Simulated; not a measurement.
## Single-point calculation, with input and output: CH$_{10}$F$_{2}$O$_{2}$Si$_{2}$

- system: CH$_{10}$F$_{2}$O$_{2}$Si$_{2}$
- method: RKS PBE0-D4/def2-TZVPP

The geometry is a transition state. The reaction was set up to form Si1–O7, H6–O9 and Si2–H8 and to break Si1–Si2, H6–O7 and H8–O9 (atoms counted from 1 in the order of the input); sticks are drawn by distance alone. The geometry comes from this level: PBE0-D4/def2-TZVP.

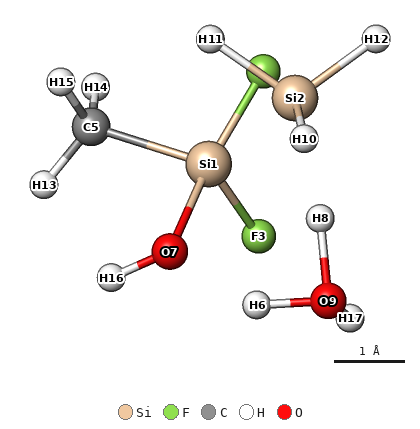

*The structure (ball-and-stick view, seen at a tilt; atoms are numbered from 1 in the order of the input).*

**Input file**
```yaml
crystal:
  periodic: [false, false, false]
  atoms:
    - {symbol: Si, position_ang: [-0.429126, 0.584240, 0.055351]}
    - {symbol: Si, position_ang: [1.584243, -0.385404, -1.210392]}
    - {symbol: F, position_ang: [-1.948689, 0.282644, -0.436874]}
    - {symbol: F, position_ang: [-0.075152, 1.669961, -1.135719]}
    - {symbol: C, position_ang: [-0.302588, 1.792081, 1.469634]}
    - {symbol: H, position_ang: [-0.783489, -1.932658, 0.107012]}
    - {symbol: O, position_ang: [-0.322930, -0.881553, 1.061875]}
    - {symbol: H, position_ang: [-0.086938, -1.297647, -1.126661]}
    - {symbol: O, position_ang: [-0.824971, -2.213117, -0.892873]}
    - {symbol: H, position_ang: [2.233001, -1.718661, -1.034436]}
    - {symbol: H, position_ang: [2.306012, 0.534538, -0.280541]}
    - {symbol: H, position_ang: [1.777500, 0.084543, -2.602990]}
    - {symbol: H, position_ang: [-0.877166, 1.483400, 2.346966]}
    - {symbol: H, position_ang: [-0.646376, 2.778236, 1.155261]}
    - {symbol: H, position_ang: [0.742270, 1.890248, 1.777826]}
    - {symbol: H, position_ang: [-0.654454, -0.755817, 1.955063]}
    - {symbol: H, position_ang: [-1.691146, -1.915233, -1.208403]}
basis:
  gaussian: {orbitals: def2-TZVPP}
hamiltonian: {xc: pbe0, dispersion: d4}
output: {orbitals: {seedname: orbitals}}
```

Run on 4 CPU threads and a GPU, shared host.

Command:
```bash
dft run in.yaml --threads 4 --pin off --events-out ev --progress --plain --max-ram 46080MiB --backend cuda --devices 0, --max-vram 37GiB
```

**The program's output**
```
Functional definition: PBE0
  name "PBE0"
  cite "Adamo & Barone, J. Chem. Phys. 110, 6158 (1999) doi:10.1063/1.478522"
  cite "Perdew, Burke & Ernzerhof, Phys. Rev. Lett. 77, 3865 (1996) doi:10.1103/PhysRevLett.77.3865"
  parent pbe
  parameter a = 0.25
  parameter kappa = 0.804
  parameter beta = 0.06672455060314922
  exchange = (1 - a)*pbe_x(kappa = kappa, mu = beta*pi^2/3) + a*exact_x
  correlation = pbe_c(beta = beta)
1966 factors; their error is unknown
mean field evaluation 1: about -26461.7043 eV, gradient 8.4e1 eV
mean field evaluation 2: about -26453.1444 eV, gradient 1.1e2 eV
mean field evaluation 4: about -26473.4779 eV, gradient 4.2e0 eV
mean field evaluation 8: about -26473.5131 eV, gradient 9.7e-2 eV
mean field evaluation 16: about -26473.5683 eV, gradient 1.7e-4 eV
mean field -26473.56832077 eV, -972.8856913592 hartree, gradient 4.0e-5 eV, S^2 0.000000; 0 other end points of the search recorded, 0 dependent functions left out
reference -26473.56835836 eV, -972.8856927405 hartree; 39, 39 occupied and 340, 340 virtual orbitals, 1966 factors
Total energy: -26473.91991406 eV, -972.8986121742 hartree
```

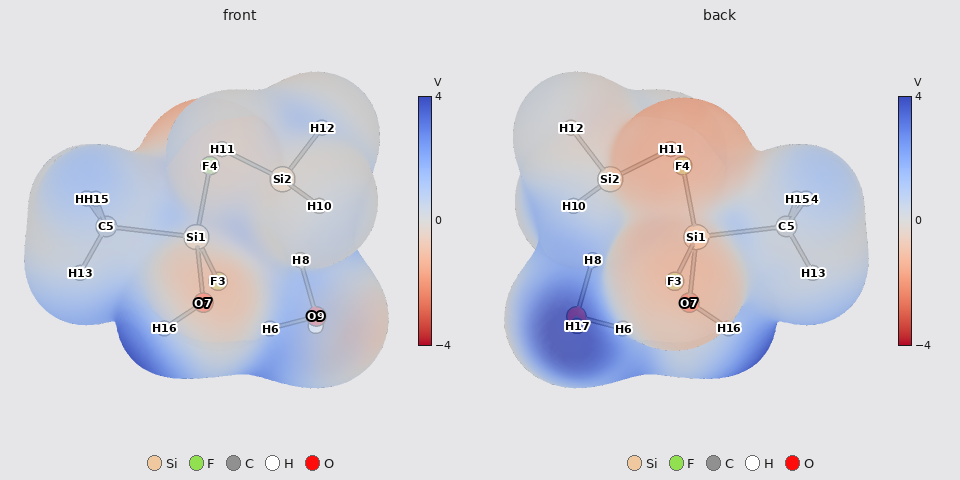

*The electrostatic potential painted on the density surface at 0.004 e/bohr³, seen at a tilt and from behind; the colour scale runs from red (negative) to blue (positive).*

A positive charge is drawn to the negative regions and a negative charge to the positive ones.

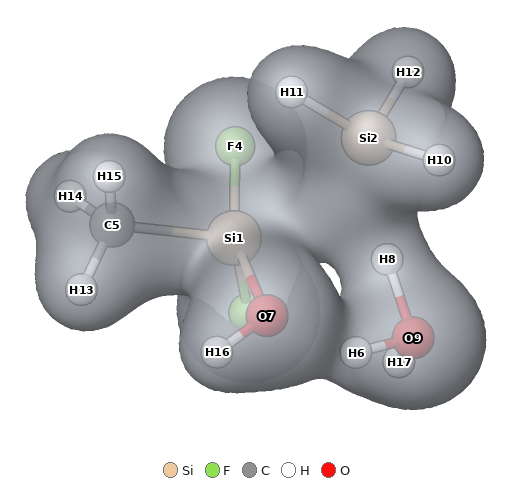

*Isosurface of the total electron density at 0.2 e/Å³ (grey), seen face on.*

At this value the surface is in one piece. On the grid the lowest density along these lines, outside the cores, is 0.39 e/Å³ (Si···Si, 2.57 Å), 0.93 e/Å³ (Si–F, 1.63 Å), 0.73 e/Å³ (Si–O, 1.78 Å) and 0.87 e/Å³ (C–Si, 1.86 Å).

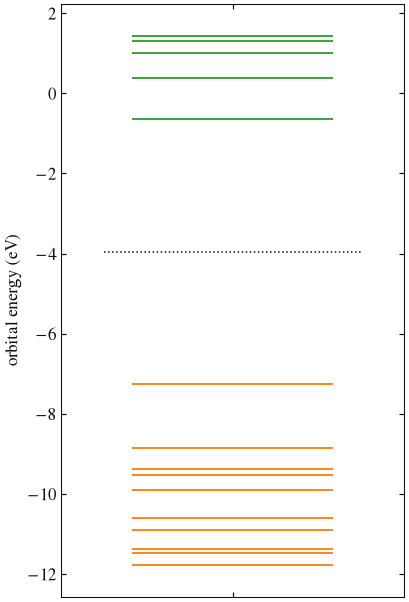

*Orbital energies near the frontier; the dotted line parts filled from empty levels, and levels within 0.02 eV of each other stand side by side.*

Highest filled −7.27 eV, lowest empty −0.64 eV, 6.63 eV apart.

**Key numbers**

- outcome: converged
- total energy: −26473.9199 eV
- mean-field energy: −26473.5684 eV
- dispersion energy: −0.3516 eV
- SCF solution under orbital rotations: stable
- HOMO: −7.27 eV
- LUMO: −0.64 eV
- wall time: 8 s (CPU time 5 s; the host was busy)
- peak memory: 0.91 GiB

Hardware used: one NVIDIA H100 GPU, with 4 threads of AMD EPYC 7R13. The machine and GPU were shared with other jobs. The program was a development build.
